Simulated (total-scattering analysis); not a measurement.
# Cooling Ni: from the melt to an amorphous solid

Here are three simulated samples of Ni that differ in temperature. The method: classical molecular dynamics, EAM universal-3 functions (Foiles, Baskes and Daw, Phys. Rev. B 33, 7983 (1986)). Each curve is an average over some 8 ps. The melt was made from a random start and cooled at 100 K/ps.

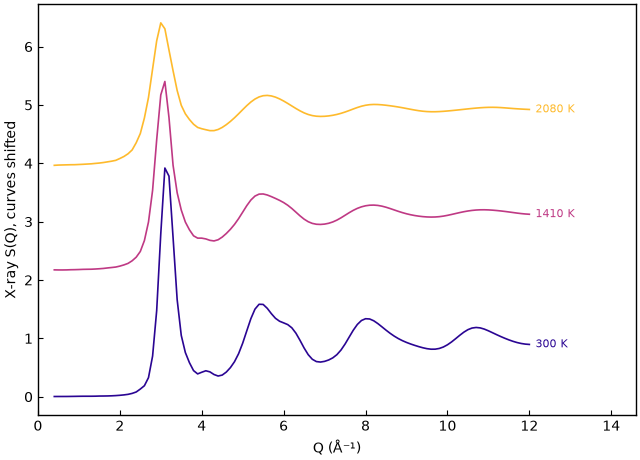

| temperature (K) | density (g/cm³) | highest peak of S(Q) (Å⁻¹) | S there |
| --- | --- | --- | --- |
| 300 | 8.53 | 3.14 | 4.04 |
| 1410 | 7.85 | 3.08 | 3.27 |
| 2080 | 7.31 | 3.03 | 2.49 |

On cooling from 2080 to 300 K the highest peak of S(Q) grows from 2.49 to 4.04: the colder the sample, the sharper its local order. The hottest sample is 14.3 % less dense than the coldest. At 300 K the atoms hardly diffuse any more, yet the curve still looks like a liquid's: broad waves and no sharp lines. That is what marks an amorphous solid. So fast a quench leaves no time for crystals; at ordinary rates they may well form.

Measured cost: 31 s on 1 thread of Arm Neoverse V1, shared host (LAMMPS, dynamics of 34741 steps in all, Ni, 800 atoms).
